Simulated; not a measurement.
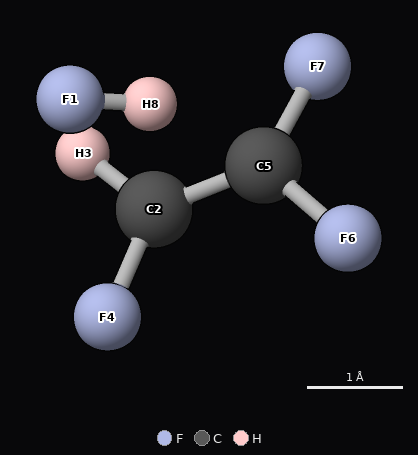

Fig. 1: The structure as given in the input (ball-and-stick view, seen at a tilt; atoms are numbered from 1 in the order of the input).

**Geometry relaxation of C₂H₂F₄**

The run: geometry relaxation of C₂H₂F₄. Method and program: RKS PBE0-D4/def2-TZVP.

The geometry is a transition state displaced along its imaginary mode. The reaction was set up to form F1–H8 and to break F1–C2 and C5–H8 (atoms counted from 1 in the order of the input); sticks are drawn by distance alone. Figures and captions count atoms from 1; the log counts them from 0 in places.

The program's output
```
Functional definition: PBE0
  name "PBE0"
  cite "Adamo & Barone, J. Chem. Phys. 110, 6158 (1999) doi:10.1063/1.478522"
  cite "Perdew, Burke & Ernzerhof, Phys. Rev. Lett. 77, 3865 (1996) doi:10.1103/PhysRevLett.77.3865"
  parent pbe
  parameter a = 0.25
  parameter kappa = 0.804
  parameter beta = 0.06672455060314922
  exchange = (1 - a)*pbe_x(kappa = kappa, mu = beta*pi^2/3) + a*exact_x
  correlation = pbe_c(beta = beta)
1072 factors; their error is unknown
mean field evaluation 1: about -12961.3571 eV, gradient 4.6e1 eV
mean field evaluation 2: about -12959.6601 eV, gradient 5.7e1 eV
mean field evaluation 4: about -12964.4314 eV, gradient 2.3e0 eV
mean field evaluation 8: about -12964.4399 eV, gradient 3.4e-2 eV
mean field evaluation 16: about -12964.4823 eV, gradient 1.7e-4 eV
mean field -12964.48230731 eV, -476.4359371518 hartree, gradient 1.8e-5 eV, S^2 0.000000; 0 other end points of the search recorded, 0 dependent functions left out
the calculation of the forces begins
reference -12964.48232576 eV, -476.4359378299 hartree; 25, 25 occupied and 173, 173 virtual orbitals, 1072 factors
relax step   1: F+E_penalty+E_count = -12964.58179511 eV  Δ(F+E_penalty+E_count) = +0.000e0 eV  max|allowed force component| = 4.917e0 eV/Å  Δτ_max = 0.0000 Å  (29 SCF iters, accepted)
these checks for a lower state are left out or cut short: starts, cluster_reference, orbital_swaps, neighbouring_geometries, increment
1072 factors; their error is unknown
mean field -12965.21919256 eV, -476.4630171853 hartree, gradient 8.3e-6 eV, S^2 0.000000; 0 other end points of the search recorded, 0 dependent functions left out
[... from here on the field's lines of each further geometry are left out, up to the last ...]
relax step   2: F+E_penalty+E_count = -12965.31661062 eV  Δ(F+E_penalty+E_count) = -7.348e-1 eV  max|allowed force component| = 8.772e-1 eV/Å  Δτ_max = 0.1948 Å  (38 SCF iters, accepted)
relax step   3: F+E_penalty+E_count = -12965.50440285 eV  Δ(F+E_penalty+E_count) = -1.878e-1 eV  max|allowed force component| = 1.279e0 eV/Å  Δτ_max = 0.1958 Å  (31 SCF iters, accepted)
relax step   4: F+E_penalty+E_count = -12965.56796440 eV  Δ(F+E_penalty+E_count) = -6.356e-2 eV  max|allowed force component| = 1.771e0 eV/Å  Δτ_max = 0.1946 Å  (31 SCF iters, accepted)
relax step   5: F+E_penalty+E_count = -12965.61146458 eV  Δ(F+E_penalty+E_count) = -4.350e-2 eV  max|allowed force component| = 8.010e-1 eV/Å  Δτ_max = 0.1999 Å  (31 SCF iters, accepted)
relax step   6: F+E_penalty+E_count = -12965.61899818 eV  Δ(F+E_penalty+E_count) = -7.534e-3 eV  max|allowed force component| = 6.268e-1 eV/Å  Δτ_max = 0.0316 Å  (32 SCF iters, accepted)
relax step   7: F+E_penalty+E_count = -12965.63213132 eV  Δ(F+E_penalty+E_count) = -1.313e-2 eV  max|allowed force component| = 2.612e-1 eV/Å  Δτ_max = 0.1426 Å  (38 SCF iters, accepted)
relax step   8: F+E_penalty+E_count = -12965.63466644 eV  Δ(F+E_penalty+E_count) = -2.535e-3 eV  max|allowed force component| = 8.027e-2 eV/Å  Δτ_max = 0.0347 Å  (32 SCF iters, accepted)
relax step   9: F+E_penalty+E_count = -12965.47137238 eV  Δ(F+E_penalty+E_count) = +1.633e-1 eV  max|allowed force component| = 3.422e0 eV/Å  Δτ_max = 0.1951 Å  (37 SCF iters, rejected (line search))
relax step  10: F+E_penalty+E_count = -12965.63605907 eV  Δ(F+E_penalty+E_count) = -1.393e-3 eV  max|allowed force component| = 6.396e-2 eV/Å  Δτ_max = 0.0910 Å  (31 SCF iters, accepted)
relax step  11: F+E_penalty+E_count = -12965.63577132 eV  Δ(F+E_penalty+E_count) = +2.878e-4 eV  max|allowed force component| = 1.057e-1 eV/Å  Δτ_max = 0.0663 Å  (31 SCF iters, rejected (line search))
relax step  12: F+E_penalty+E_count = -12965.63759727 eV  Δ(F+E_penalty+E_count) = -1.538e-3 eV  max|allowed force component| = 3.636e-2 eV/Å  Δτ_max = 0.0331 Å  (31 SCF iters, accepted)
relax step  13: F+E_penalty+E_count = -12965.63808720 eV  Δ(F+E_penalty+E_count) = -4.899e-4 eV  max|allowed force component| = 9.937e-2 eV/Å  Δτ_max = 0.0488 Å  (31 SCF iters, accepted)
relax step  14: F+E_penalty+E_count = -12965.63806701 eV  Δ(F+E_penalty+E_count) = +2.019e-5 eV  max|allowed force component| = 9.916e-2 eV/Å  Δτ_max = 0.0249 Å  (32 SCF iters, rejected (line search))
relax step  15: F+E_penalty+E_count = -12965.63827907 eV  Δ(F+E_penalty+E_count) = -1.919e-4 eV  max|allowed force component| = 3.315e-2 eV/Å  Δτ_max = 0.0116 Å  (32 SCF iters, accepted)
relax step  16: F+E_penalty+E_count = -12965.63831133 eV  Δ(F+E_penalty+E_count) = -3.226e-5 eV  max|allowed force component| = 5.607e-3 eV/Å  Δτ_max = 0.0082 Å  (33 SCF iters, accepted)
the calculation of the forces begins
reference -12965.54687114 eV, -476.4750591510 hartree; 25, 25 occupied and 173, 173 virtual orbitals, 1072 factors
relax step  17: F+E_penalty+E_count = -12965.63831533 eV  Δ(F+E_penalty+E_count) = -4.006e-6 eV  max|allowed force component| = 2.999e-3 eV/Å  Δτ_max = 0.0018 Å  (33 SCF iters, accepted)
```

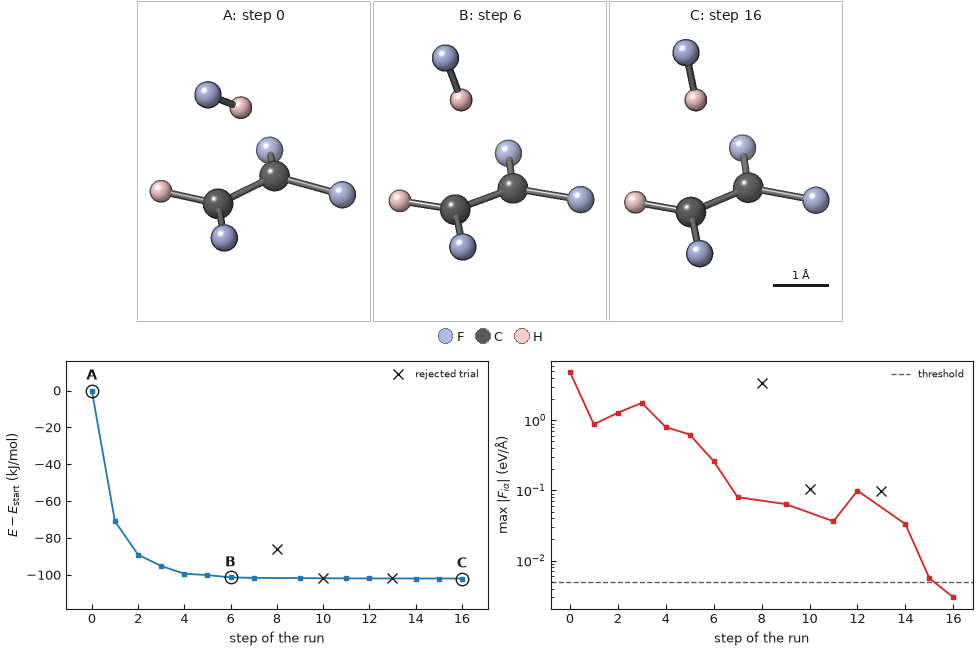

Fig. 2: Frames of the relaxation (ball-and-stick view, seen at a tilt) above the curves, on which the letters mark them (the first geometry is step 0 here and step 1 in the log).

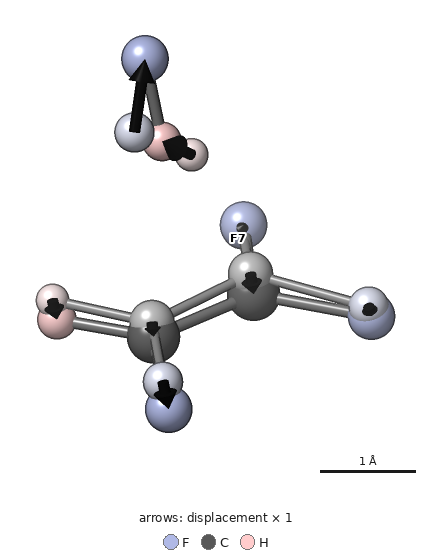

Fig. 3: Start (faint) and end (solid) with the displacements as black arrows, at true length (ball-and-stick view, seen at a tilt). The two geometries are laid on each other by the best rigid fit. The atom that moves furthest after the best rigid fit is F1 (0.78 Å). By element the largest moves are F 0.78 Å, H 0.48 Å, C 0.24 Å. Among the contacts that change: F1–H8 0.871 → 0.928 Å, C5–F6 1.330 → 1.303 Å, C5–F7 1.333 → 1.307 Å, C2–C5 1.304 → 1.327 Å. Among the angles that change: H3–C2–F4 112.6° → 116.6°, C2–C5–F6 122.1° → 124.8°. Over 16 geometry steps the energy falls by 101.9 kJ/mol. The largest force component goes from 4.9 to 0.003 eV/Å. The line search rejected the trial steps at points 8, 10, 13 (counted from 0) and went back. (Atoms are counted from 1 in the order of the input.)

```
1072 factors; their error is unknown
mean field -12965.54685237 eV, -476.4750584614 hartree, gradient 7.2e-6 eV, S^2 0.000000; 1 other end points of the search recorded, 0 dependent functions left out
the calculation of the forces begins
reference -12965.54687114 eV, -476.4750591510 hartree; 25, 25 occupied and 173, 173 virtual orbitals, 1072 factors
Total energy: -12965.63833410 eV, -476.4784203528 hartree
Atom 0 at    -2.280867     0.087572     0.937819 Å, force    -0.000719     0.000290     0.000294 eV/Å
Atom 1 at     0.424931    -0.649321    -0.437381 Å, force     0.001076     0.002999     0.000689 eV/Å
Atom 2 at    -0.182363    -0.923875    -1.288248 Å, force     0.000497    -0.000295     0.000264 eV/Å
Atom 3 at     0.917761    -1.648058     0.290279 Å, force    -0.000508     0.001273    -0.001006 eV/Å
Atom 4 at     0.734169     0.609159    -0.152141 Å, force    -0.001073    -0.001494     0.001050 eV/Å
Atom 5 at     1.498180     0.982560     0.834946 Å, force    -0.000649    -0.000810    -0.001347 eV/Å
Atom 6 at     0.297526     1.622279    -0.852908 Å, force     0.000619    -0.001771     0.000200 eV/Å
Atom 7 at    -1.409236    -0.080215     0.667734 Å, force     0.000757    -0.000191    -0.000144 eV/Å
Dipole moment:     0.342529    -0.066131    -0.373517 e Å
```

Trajectory as extended XYZ (Å, eV, eV/Å), 17 frames, from step=1 to step=17
```
8
Properties=species:S:1:pos:R:3:forces:R:3 step=1 energy=-12964.58180
F    -1.6976   -0.3349    0.6797   -4.9171  -2.8994   1.3418
C     0.2815   -0.6055   -0.3865   -0.5315  -2.4565  -1.0874
H    -0.3960   -0.9165   -1.1978    0.6353   0.4851   0.2985
F     0.6069   -1.6062    0.4144    0.2089   0.2299   0.0018
C     0.5264    0.6326   -0.0606    3.1295   1.9744  -0.8433
F     1.3841    0.9540    0.9037   -0.7251   0.1663  -0.1881
F     0.3590    1.6207   -0.9393   -0.2610  -0.1694   0.6645
H    -1.0642    0.2559    0.5866    2.4610   2.6697  -0.1877
8
Properties=species:S:1:pos:R:3:forces:R:3 step=2 energy=-12965.31661
F    -1.8678   -0.3218    0.7736   -0.6916   0.1437   0.3779
C     0.3168   -0.6271   -0.4128   -0.1277  -0.1644  -0.2200
H    -0.3522   -0.9100   -1.2207    0.3018   0.2386  -0.0295
F     0.6270   -1.6137    0.4073    0.2275   0.0098   0.0751
C     0.6517    0.6250   -0.1320    0.8772   0.6867  -0.1552
F     1.3927    0.9789    0.9118   -0.5195  -0.0647  -0.7791
F     0.3611    1.6449   -0.9376    0.2391  -0.5994   0.6512
H    -1.1291    0.2240    0.6105   -0.3067  -0.2503   0.0796
8
Properties=species:S:1:pos:R:3:forces:R:3 step=3 energy=-12965.50440
F    -2.0285   -0.2654    0.8703    0.8578   0.6676  -0.1782
C     0.3371   -0.6240   -0.4191   -0.0331   0.0923  -0.0866
H    -0.2933   -0.8969   -1.2546    0.1252   0.0932  -0.0704
F     0.6703   -1.6106    0.3943    0.1440  -0.0740   0.0802
C     0.7067    0.6247   -0.1594    0.1961   0.4133   0.0848
F     1.4173    0.9890    0.8873   -0.2134  -0.0761  -0.5019
F     0.3882    1.6435   -0.9372    0.2028  -0.3825   0.3203
H    -1.1978    0.1398    0.6184   -1.2793  -0.7337   0.3518
8
Properties=species:S:1:pos:R:3:forces:R:3 step=4 energy=-12965.56796
F    -2.1724   -0.1761    0.9662    1.6449   0.4283  -0.6257
C     0.3599   -0.6151   -0.4237   -0.1589   0.0171  -0.1212
H    -0.2326   -0.8918   -1.2868    0.0725   0.0887   0.0139
F     0.7215   -1.6072    0.3740    0.1015  -0.1012   0.1157
C     0.7248    0.6338   -0.1621    0.3291   0.3800  -0.0096
F     1.4614    0.9956    0.8617   -0.2765  -0.0726  -0.3442
F     0.4243    1.6456   -0.9481    0.0581  -0.3051   0.3053
H    -1.2868    0.0154    0.6190   -1.7707  -0.4352   0.6659
8
Properties=species:S:1:pos:R:3:forces:R:3 step=5 energy=-12965.61146
F    -2.2226   -0.1781    1.0970    0.8010   0.1881  -0.6328
C     0.3784   -0.6002   -0.4257    0.0246   0.0380  -0.0018
H    -0.1923   -0.8697   -1.3044    0.0307  -0.0264   0.0226
F     0.7411   -1.5891    0.3858   -0.0277  -0.0172  -0.0504
C     0.7789    0.6421   -0.1808   -0.1216  -0.3555  -0.0145
F     1.5059    0.9894    0.8373    0.0919   0.1390   0.1026
F     0.4748    1.6459   -0.9543   -0.0104   0.2147  -0.0878
H    -1.4641   -0.0403    0.5452   -0.7885  -0.1807   0.6619
8
Properties=species:S:1:pos:R:3:forces:R:3 step=6 energy=-12965.61900
F    -2.2460   -0.1733    1.0969    0.6268   0.1533  -0.4627
C     0.3852   -0.6028   -0.4310    0.0390   0.0456  -0.0144
H    -0.1782   -0.8738   -1.3137    0.0122  -0.0163   0.0291
F     0.7510   -1.5931    0.3773   -0.0296  -0.0142  -0.0342
C     0.7808    0.6404   -0.1833   -0.1100  -0.3147  -0.0176
F     1.5053    0.9901    0.8369    0.0751   0.1236   0.0885
F     0.4768    1.6454   -0.9571   -0.0097   0.1741  -0.0648
H    -1.4748   -0.0329    0.5740   -0.6037  -0.1514   0.4761
8
Properties=species:S:1:pos:R:3:forces:R:3 step=7 energy=-12965.63213
F    -2.2830   -0.0991    0.9809   -0.0216   0.0203   0.0140
C     0.3909   -0.6168   -0.4328    0.0018  -0.0257  -0.0713
H    -0.1928   -0.8861   -1.3022   -0.0005   0.0317   0.0129
F     0.7864   -1.6197    0.3453    0.0231   0.0128   0.0384
C     0.7651    0.6298   -0.1776    0.0714   0.2612   0.0391
F     1.5045    1.0049    0.8301   -0.0255  -0.1305  -0.0135
F     0.4327    1.6477   -0.9325   -0.0524  -0.1591  -0.0004
H    -1.4037   -0.0607    0.6889    0.0037  -0.0106  -0.0191
8
Properties=species:S:1:pos:R:3:forces:R:3 step=8 energy=-12965.63467
F    -2.2982   -0.0685    0.9876    0.0121   0.0183  -0.0031
C     0.4054   -0.6200   -0.4391   -0.0184   0.0082   0.0268
H    -0.1809   -0.8885   -1.3064   -0.0063  -0.0111   0.0120
F     0.8119   -1.6167    0.3417    0.0213  -0.0380  -0.0158
C     0.7652    0.6289   -0.1744   -0.0193  -0.0803  -0.0460
F     1.5130    0.9889    0.8293   -0.0057   0.0595   0.0126
F     0.4055    1.6385   -0.9227    0.0234   0.0565   0.0219
H    -1.4218   -0.0625    0.6841   -0.0071  -0.0131  -0.0084
8
Properties=species:S:1:pos:R:3:forces:R:3 step=9 energy=-12965.47137 accepted=F
F    -2.3570    0.0591    0.8522    3.4220  -0.5851  -0.0828
C     0.4250   -0.6394   -0.4447   -0.0700  -0.0920   0.0911
H    -0.1900   -0.9054   -1.2927   -0.0078  -0.0054   0.0242
F     0.8863   -1.6457    0.2977    0.0258   0.0845  -0.0716
C     0.7490    0.6156   -0.1651    0.0297   0.3413  -0.0532
F     1.5233    0.9923    0.8178   -0.1074  -0.0642  -0.1054
F     0.3269    1.6334   -0.8805    0.1059  -0.2765   0.1849
H    -1.3636   -0.1097    0.8154   -3.3983   0.5974   0.0128
8
Properties=species:S:1:pos:R:3:forces:R:3 step=10 energy=-12965.63606
F    -2.2932    0.0219    0.9782   -0.0032   0.0091  -0.0042
C     0.4205   -0.6383   -0.4419    0.0256  -0.0153   0.0405
H    -0.1872   -0.9085   -1.2937    0.0413  -0.0177  -0.0244
F     0.8855   -1.6392    0.3036   -0.0640   0.0564  -0.0226
C     0.7495    0.6171   -0.1646   -0.0218  -0.0149   0.0177
F     1.4853    0.9887    0.8443    0.0432  -0.0061  -0.0232
F     0.3633    1.6298   -0.8956   -0.0388  -0.0037   0.0182
H    -1.4237   -0.0713    0.6699    0.0175  -0.0078  -0.0019
8
Properties=species:S:1:pos:R:3:forces:R:3 step=11 energy=-12965.63577 accepted=F
F    -2.2645    0.0606    0.9680   -0.1057   0.0097   0.0359
C     0.4112   -0.6337   -0.4367    0.0160   0.0350  -0.0264
H    -0.1813   -0.9051   -1.2981   -0.0059  -0.0109  -0.0283
F     0.8605   -1.6328    0.3171    0.0343  -0.0515   0.0278
C     0.7479    0.6205   -0.1651   -0.0467   0.0470   0.0616
F     1.4910    0.9927    0.8385    0.0063  -0.0283  -0.0271
F     0.3481    1.6341   -0.8862    0.0052  -0.0221  -0.0127
H    -1.4128   -0.1363    0.6626    0.0965   0.0212  -0.0307
8
Properties=species:S:1:pos:R:3:forces:R:3 step=12 energy=-12965.63760
F    -2.2894    0.0367    0.9569    0.0092   0.0055  -0.0076
C     0.4201   -0.6407   -0.4363    0.0033  -0.0172   0.0346
H    -0.1929   -0.9118   -1.2840    0.0217  -0.0094  -0.0181
F     0.8944   -1.6416    0.3021   -0.0289   0.0364  -0.0181
C     0.7454    0.6153   -0.1584    0.0098   0.0101   0.0047
F     1.5029    0.9868    0.8347    0.0055  -0.0108  -0.0188
F     0.3366    1.6288   -0.8760   -0.0184  -0.0109   0.0153
H    -1.4169   -0.0734    0.6612   -0.0021  -0.0037   0.0079
8
Properties=species:S:1:pos:R:3:forces:R:3 step=13 energy=-12965.63809
F    -2.2795    0.0813    0.9398    0.0978  -0.0222  -0.0284
C     0.4211   -0.6458   -0.4368    0.0126   0.0032  -0.0010
H    -0.1835   -0.9193   -1.2896   -0.0017  -0.0036  -0.0051
F     0.9064   -1.6453    0.2953   -0.0013   0.0029  -0.0004
C     0.7368    0.6119   -0.1547   -0.0196   0.0060  -0.0014
F     1.4967    0.9845    0.8355    0.0078   0.0002  -0.0004
F     0.3086    1.6252   -0.8608    0.0038  -0.0155   0.0094
H    -1.4065   -0.0924    0.6714   -0.0994   0.0289   0.0272
8
Properties=species:S:1:pos:R:3:forces:R:3 step=14 energy=-12965.63807 accepted=F
F    -2.2842    0.0639    0.9394    0.0988  -0.0084  -0.0296
C     0.4216   -0.6468   -0.4360    0.0048  -0.0064   0.0043
H    -0.1842   -0.9204   -1.2881   -0.0067  -0.0008   0.0022
F     0.9068   -1.6460    0.2958    0.0009   0.0040  -0.0051
C     0.7369    0.6107   -0.1535   -0.0026  -0.0011  -0.0041
F     1.5025    0.9827    0.8328   -0.0031   0.0051   0.0021
F     0.3056    1.6239   -0.8578    0.0071   0.0030   0.0017
H    -1.4049   -0.0678    0.6675   -0.0992   0.0046   0.0284
8
Properties=species:S:1:pos:R:3:forces:R:3 step=15 energy=-12965.63828
F    -2.2827    0.0841    0.9354   -0.0332   0.0066   0.0119
C     0.4247   -0.6483   -0.4380   -0.0067  -0.0077  -0.0049
H    -0.1825   -0.9225   -1.2892    0.0028   0.0010   0.0028
F     0.9146   -1.6473    0.2911    0.0028  -0.0034   0.0023
C     0.7350    0.6097   -0.1531    0.0040   0.0037   0.0024
F     1.4980    0.9830    0.8349    0.0021  -0.0003   0.0018
F     0.3014    1.6227   -0.8557   -0.0037   0.0057  -0.0027
H    -1.4084   -0.0814    0.6748    0.0319  -0.0056  -0.0136
8
Properties=species:S:1:pos:R:3:forces:R:3 step=16 energy=-12965.63831
F    -2.2819    0.0865    0.9385    0.0043  -0.0007  -0.0018
C     0.4251   -0.6490   -0.4371   -0.0038  -0.0044  -0.0018
H    -0.1825   -0.9234   -1.2878    0.0004   0.0004   0.0007
F     0.9172   -1.6478    0.2907    0.0024  -0.0011   0.0002
C     0.7349    0.6093   -0.1523    0.0014   0.0056   0.0043
F     1.4998    0.9827    0.8342   -0.0034  -0.0015  -0.0029
F     0.2979    1.6223   -0.8529    0.0018   0.0008  -0.0008
H    -1.4105   -0.0806    0.6669   -0.0032   0.0010   0.0020
8
Properties=species:S:1:pos:R:3:forces:R:3 step=17 energy=-12965.63832
F    -2.2809    0.0876    0.9378   -0.0007   0.0003   0.0003
C     0.4249   -0.6493   -0.4374    0.0011   0.0030   0.0007
H    -0.1824   -0.9239   -1.2882    0.0005  -0.0003   0.0003
F     0.9178   -1.6481    0.2903   -0.0005   0.0013  -0.0010
C     0.7342    0.6092   -0.1521   -0.0011  -0.0015   0.0010
F     1.4982    0.9826    0.8349   -0.0006  -0.0008  -0.0013
F     0.2975    1.6223   -0.8529    0.0006  -0.0018   0.0002
H    -1.4092   -0.0802    0.6677    0.0008  -0.0002  -0.0001
```

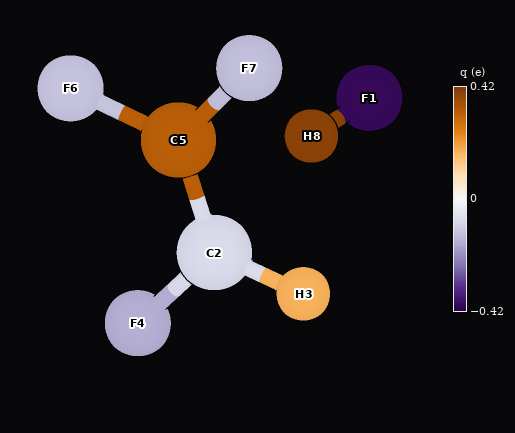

Fig. 4: Mulliken charges, as the colour of each atom (ball-and-stick view, seen at a tilt; atoms are numbered from 1 in the order of the input; Mulliken charges depend strongly on the basis). By element: F −0.40 to −0.12, C −0.08 to +0.32 and H +0.18 to +0.39 e.

This output came from the following input.

Input
```yaml
crystal:
  periodic: [false, false, false]
  atoms:
    - {symbol: F, position_ang: [-1.697638, -0.334907, 0.679685]}
    - {symbol: C, position_ang: [0.281538, -0.605513, -0.386506]}
    - {symbol: H, position_ang: [-0.396018, -0.916480, -1.197839]}
    - {symbol: F, position_ang: [0.606851, -1.606209, 0.414396]}
    - {symbol: C, position_ang: [0.526415, 0.632630, -0.060573]}
    - {symbol: F, position_ang: [1.384112, 0.953967, 0.903694]}
    - {symbol: F, position_ang: [0.359008, 1.620735, -0.939325]}
    - {symbol: H, position_ang: [-1.064168, 0.255877, 0.586568]}
basis:
  gaussian: {orbitals: def2-TZVP}
hamiltonian: {xc: pbe0, dispersion: d4}
relax: {f_tol: 0.005, max_steps: 200}
```

Command:
```bash
dft run in.yaml --threads 4 --pin off --events-out ev --progress --plain --max-ram 9574MiB
```

Key numbers

```tsv
quantity	value
outcome	converged
total energy	−12965.6383 eV
mean-field energy	−12965.5469 eV
dispersion energy	−0.0915 eV
SCF solution under orbital rotations	stable
largest force (length of the vector) at the end	0.003 eV/Å
dipole moment	2.45 D
hardware	4 threads of Arm Neoverse V1, 23 GiB of memory available, shared host
wall time	46 s (CPU time 2.8 min)
peak memory	0.42 GiB
```
